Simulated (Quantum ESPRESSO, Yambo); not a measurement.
A series of runs on CaF2 (Fluorite).

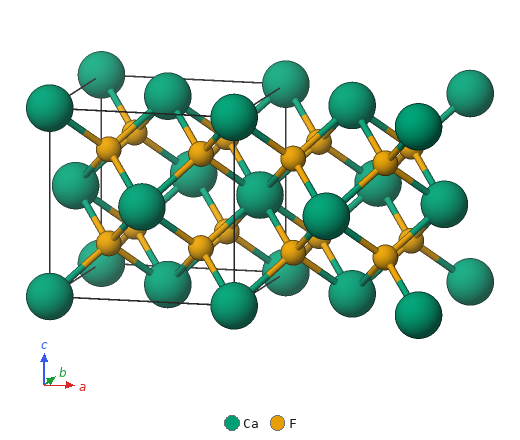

The structure (calcium teal, fluorine orange). 2×1×1 conventional cells are drawn. Some periodic images of atoms are drawn too.

```xyz
3
Lattice="0.0000 2.7310 2.7310 2.7310 0.0000 2.7310 2.7310 2.7310 0.0000" Properties=species:S:1:pos:R:3 pbc="T T T"
Ca    0.0000    0.0000    0.0000
F     1.3655    1.3655    1.3655
F     4.0965    4.0965    4.0965
```

The cell and positions come from the Crystallography Open Database and are kept as given unless a step says otherwise.

Gaps on the mesh. One mesh (4×4×4), Godby-Needs plasmon pole, 181 bands in every cell; hydrostatic strain per length. Fractional positions are the same in all cells. Program: Yambo 5.3.0.

```
 run  strain (%)  PBE gap (eV)  G0W0 gap (eV)
-2 %          -2         7.706         10.693
+0 %           0         7.332         10.339
+1 %           1         7.154         10.158
+2 %           2         6.982          9.999
```

Fit the last column against the strain by a parabola and predict the withheld run, -1 % (strain = -1). How good is the prediction?

A parabola y = a + b x + c x² by least squares on 4 rows; the slopes between neighbouring rows, -0.1769, -0.1814 and -0.1587 eV per %, rise and fall, which is numerical noise more than curvature, so slope and curvature are rough.

G0W0: 10.335 −0.1741 x +0.0026 x² eV, with an r.m.s. residual of 0.004 eV. It predicts 10.512 eV; the run gave 10.509 eV, a miss of −0.003 eV, 0 % of the range of the series. The prediction is good.

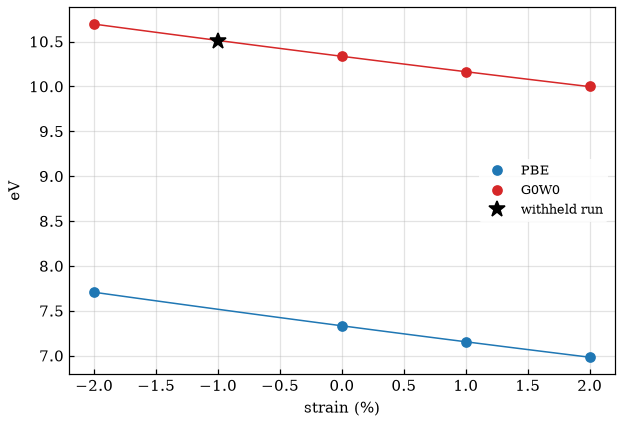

The fit and the withheld run.

At zero strain the slopes are −181 (PBE) and −174 (G0W0) meV per %. A change of 1 % in length is 3 % in volume, so the volume deformation potential of this gap is -5.80 eV in G0W0.

Limits: not at the basis limit; coarse k mesh.

Measured cost of this study's runs, whether or not they are used above (PBE, CaF2, 3 atoms, cutoff 72 Ry), all on 4 MPI ranks of Arm Neoverse V1, shared host:

| program | run | k-mesh | bands | screening cutoff | frequencies | runs | wall time |
| --- | --- | --- | --- | --- | --- | --- | --- |
| Quantum ESPRESSO's pw.x | SCF | 6×6×6 | – | – | – | 5 | 4.4 to 6.4 s each |
| Quantum ESPRESSO's pw.x | states at fixed density | 4×4×4 | 181 | – | – | 5 | 11 to 14 s each |

Each time is that of one step. Some steps read the files of earlier runs, which need not all be listed here.

[Paths, hosts, dates, memory and timing lines, banners, echoed tables and standing remarks are left out of the program output.]

[Logs are printed without paths, hosts, clocks, repeated set-up lines and the standing remarks that a program may print on its own settings, such as how far it seeks lower states.]

[Runs of the session that timed out or met a known fault of the program may be left out.]

[Hosts, paths, dates, database ids (printed as entryN), source tags and the programs' standing remarks are cut or masked in the printed files.]

[This study's Quantum ESPRESSO runs used version 7.5.]
